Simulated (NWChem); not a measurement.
# wB97X/jorge-DZP-DKH (DKH3) run of HF (SMILES F)

Aim: the vertical singlet–triplet gap of HF at wB97X/jorge-DZP-DKH (DKH3), from 2 runs. 

The results are computed with NWChem 7.3.0.

4 further runs of the same task are left out: 4 set aside as unsound or not needed.

**Measured values to compare with.**

NIST CCCBDB quotes, for the gas: dipole moment 1.82 D.

How close the calculation comes is told below.

## (1) The structure to begin with

The species is HF (2 atoms), meant as a singlet with charge 0. SMILES: `F`. The shape is that of a PBE0-D4/def2-TZVP optimisation.

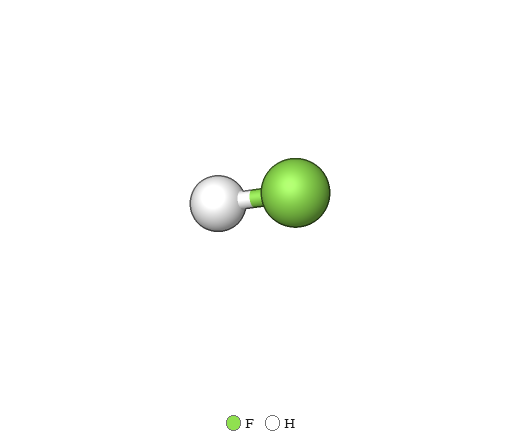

Viewed from a chosen angle; fluorine green, hydrogen white.

## (2) The charge distribution at wB97X/jorge-DZP-DKH (DKH3)

fh.nw reads:

```
start fh
memory total 2200 mb

geometry units atomic noautosym nocenter noautoz
  F     -0.73699319     0.27325440    -0.37114221
  H      0.73699319    -0.27325440     0.37114221
end

basis spherical bse
  F library jorge-DZP-DKH
  H library jorge-DZP-DKH
end

relativistic
  douglas-kroll dk3
end

dft
  xc wb97x
  mult 1
  grid fine
  direct
  mulliken
  print low
end

property
  esp
  efield
  octupole
  dipole
  quadrupole
  moldenfile
  molden_norm janpa
end

task dft property
```

The run is started by

```
$ nwchem fh.nw > fh.out
```

The program printed:

```text
[...]
 d= 0,ls=0.0,diis     1   -100.4987203181 -1.06D+02  2.19D-02  3.35D-01     1.2
[...]
 d= 0,ls=0.0,diis     7   -100.5277838737 -2.87D-09  1.14D-06  1.50D-10     4.7
         Total DFT energy =     -100.527783873710
      One electron energy =     -150.688792428249
           Coulomb energy =       55.829124624589
    Exchange-Corr. energy =      -10.845068374105
 Nuclear repulsion energy =        5.176952304056
[...]
      Total Density - Mulliken Population Analysis
     ---------------------------------------------
    Atom       Charge   Shell Charges
 -----------   ------   -------------------------------------------------------
    1 F    9     9.26   0.96  1.01  0.89  1.00  4.01  1.39  0.00
    2 H    1     0.74   0.63  0.02  0.09
[...]
   Dipole moment        1.9181968024 Debye(s)
             DMX        1.6263660037 DMXEFC        0.0000000000
             DMY       -0.6030064764 DMYEFC        0.0000000000
             DMZ        0.8190212353 DMZEFC        0.0000000000
   -EFC- dipole         0.0000000000 DEBYE(S)
   Total dipole         1.9181968024 DEBYE(S)
[...]
```

Wall time 5.4 s (1 thread of Intel Xeon Platinum 8175M at 2.50GHz (Skylake/Cascade Lake), shared host); peak memory 0.11 GiB.

Atomic charges (e):

```
atom  Mulliken  Löwdin
  F1    -0.260  -0.100
  H2    +0.260  +0.100
```

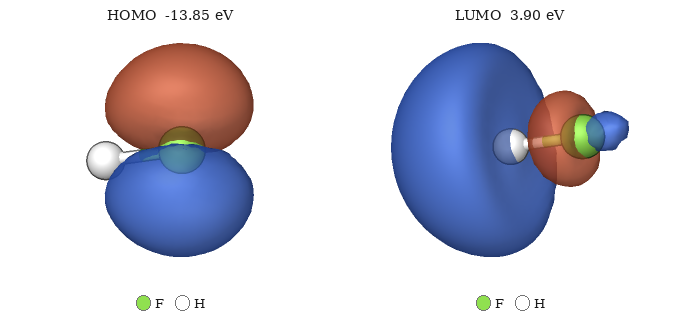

Frontier orbitals of this run, surfaces at ±0.2 Å^-3/2.

## (3) The triplet

fh.nw reads:

```
start fh
memory stack 880 mb heap 220 mb global 1100 mb
charge 0
geometry units angstrom noautosym nocenter
  zmatrix
    F
    H 1 r2
  variables
    r2 0.919961
  end
end
basis spherical bse
  * library jorge-DZP-DKH
end
relativistic
  douglas-kroll dk3
end
dft
  xc wb97x
  mult 3
  grid fine
  direct
  iterations 150
  mulliken
end
property
  esp
  efield
  octupole
  dipole
  quadrupole
  moldenfile
  molden_norm janpa
end
task dft property
```

The run is started by

```
$ nwchem fh.nw > fh.out
```

The program printed:

```text
[...]
          Wavefunction type:  spin polarized.
          No. of atoms     :     2
          No. of electrons :    10
[...]
          Charge           :     0
          Spin multiplicity:     3
[...]
          AO basis - number of functions:    20
[...]
              XC Information
              --------------
                       wb97x  Method XC Functional
                     Hartree-Fock (Exact) Exchange  1.000
                         wb97x Exchange Functional  1.000
                      wb97x Correlation Functional  1.000
[...]
 d= 0,ls=0.0,diis     1   -100.1031060779 -1.05D+02  2.40D-02  1.51D-01     1.3
[...]
 d= 0,ls=0.0,diis     7   -100.1416469829 -3.48D-08  2.76D-06  5.52D-10     5.1
[...]
         Total DFT energy =     -100.141646982949
      One electron energy =     -148.249250339483
           Coulomb energy =       53.619979679417
    Exchange-Corr. energy =      -10.689329738296
 Nuclear repulsion energy =        5.176953415414
[...]
      Total Density - Mulliken Population Analysis
     ---------------------------------------------
    Atom       Charge   Shell Charges
 -----------   ------   -------------------------------------------------------
    1 F    9     8.48   0.96  1.01  0.97  0.90  3.77  0.86  0.00
    2 H    1     1.52   0.61  0.84  0.08
[...]
      <S2> =      2.0015 (Exact =     2.0000)
[...]
   Dipole moment        2.1261998380 Debye(s)
             DMX        0.0000000003 DMXEFC        0.0000000000
             DMY       -0.0000000002 DMYEFC        0.0000000000
             DMZ       -2.1261998380 DMZEFC        0.0000000000
   -EFC- dipole         0.0000000000 DEBYE(S)
   Total dipole         2.1261998380 DEBYE(S)
[...]
```

Run time: 6 s. Hardware: 1 thread of Intel Xeon Platinum 8175M at 2.50GHz (Skylake/Cascade Lake), shared host; peak memory 0.15 GiB.

Atomic charges (e):

```
atom  Mulliken  Löwdin
  F1    +0.520  +0.600
  H2    -0.520  -0.600
```

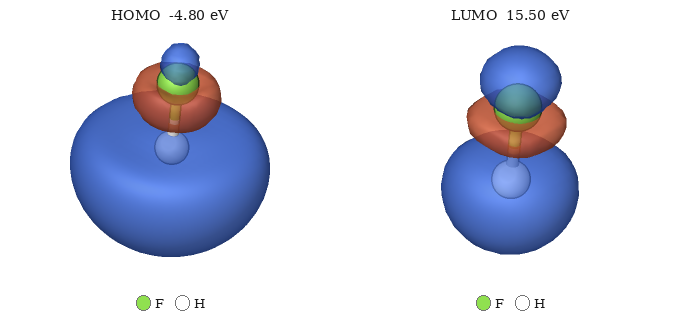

Frontier orbitals of this run (spin up), surfaces at ±0.2 Å^-3/2.

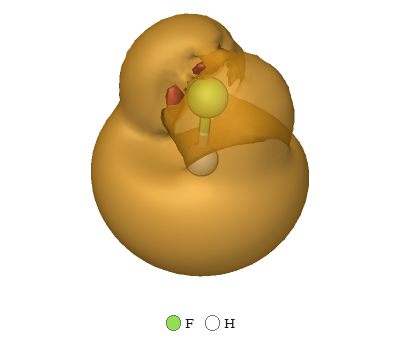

Spin density, surfaces at ±0.03 e/Å³.

## (4) What came out

At wB97X/jorge-DZP-DKH (DKH3):

```
                                        quantity          value
                           singlet: total energy  -100.52778 Eh
                          singlet: dipole moment         1.92 D
                           triplet: total energy  -100.14165 Eh
                          triplet: dipole moment         2.13 D
     triplet: HOMO energy (highest over α and β)       -4.80 eV
                                   triplet: ⟨S²⟩          2.002
vertical energy of the triplet above the singlet      10.507 eV
```

In words: At this shape the triplet lies 10.51 eV (242 kcal/mol) above the singlet. At wB97X/jorge-DZP-DKH: Experiment gives 1.82 D for the dipole moment (NIST CCCBDB), so the computed value is 0.10 D (5 %) too high.
